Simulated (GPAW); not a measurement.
# A hop: V_Be in Be₂C

A Be vacancy in Be₂C (Fm3̄m), in a supercell of 48 atoms. A path for a Be atom between two relaxed sites was found by the nudged elastic band method with three images, the highest of which climbs to the saddle (PBE, GPAW). Points are images; the line only guides the eye.

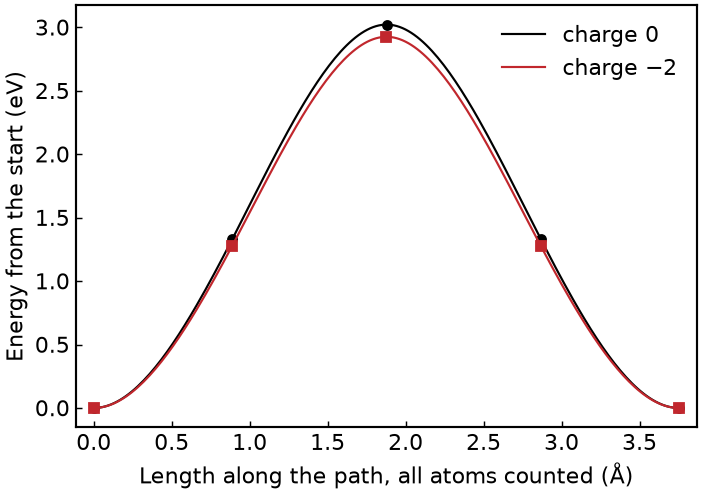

The hop is easiest in charge state −2 and hardest in 0. The barrier in charge state 0 is 3.02 eV, the same both ways to within 0.01 eV. The barrier in charge state −2 is 2.93 eV, the same both ways to within 0.01 eV. With an assumed attempt frequency of 10¹³ per second, that means practically no hops at 600 K in charge state 0. No image-charge correction is applied; it largely cancels along a path at fixed charge. The host's structure is taken as given; whether Be₂C has it at room conditions isn't tested.

Unless a measurement is named, the values are calculated.

Run times and hardware (GPAW, relaxation, PBE, Be31C16, 47 atoms), all on 8 MPI ranks of Arm Neoverse V2, shared host:

| charge | wall time |
| --- | --- |
| -2 | 2.7 min |
| 0 | 2.6 min |
